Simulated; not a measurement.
# Neighbours in NaBF₄, shell by shell

NaBF₄, orthorhombic, space group Cmcm (No. 63), with a = 6.971 Å, b = 6.335 Å and c = 6.957 Å. The picture shows the structure after relaxing cell and atoms with PBE.

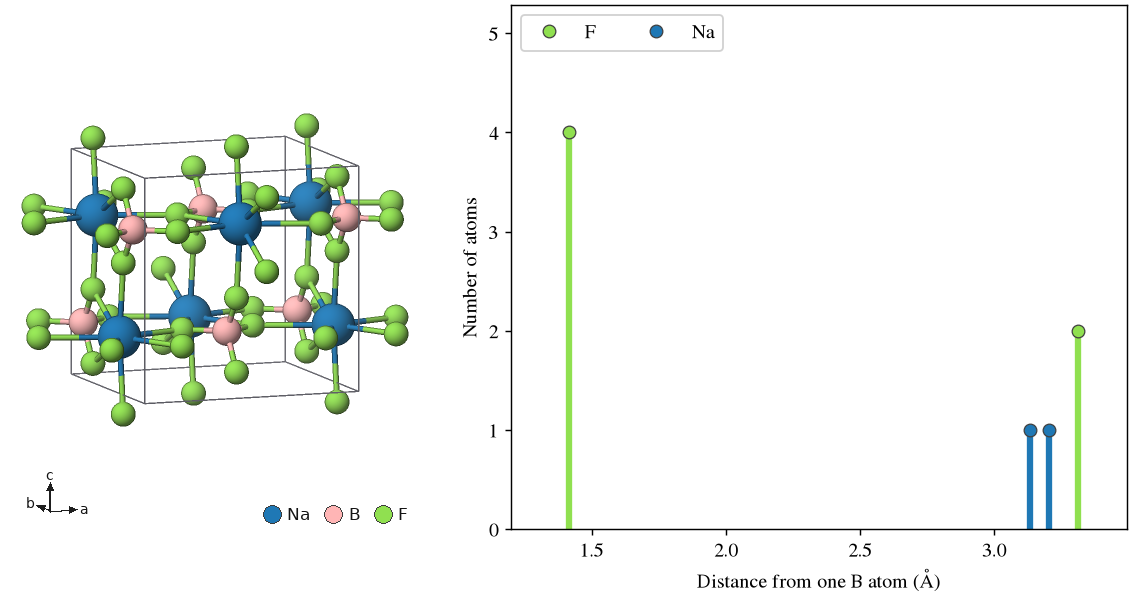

Counting outward from one B, the atoms come in shells: 4 F at 1.41 Å, 1 Na at 3.13 Å, 1 Na at 3.20 Å and 2 F at 3.31 Å. A pair distribution function has its peaks at these distances, each broadened by the atoms' motion.

| distance (Å) | element | atoms |
| --- | --- | --- |
| 1.414 | F | 4 |
| 3.132 | Na | 1 |
| 3.203 | Na | 1 |
| 3.312 | F | 2 |

The run says nothing on whether this crystal structure is the stable one.

Cost of the run (cell relaxation, PBE, NaBF4, 12 atoms, k-mesh 6×6×4, cutoff 420 eV): 48 s of wall time on 1 thread of AMD EPYC 9R45 (Zen 5), shared host.
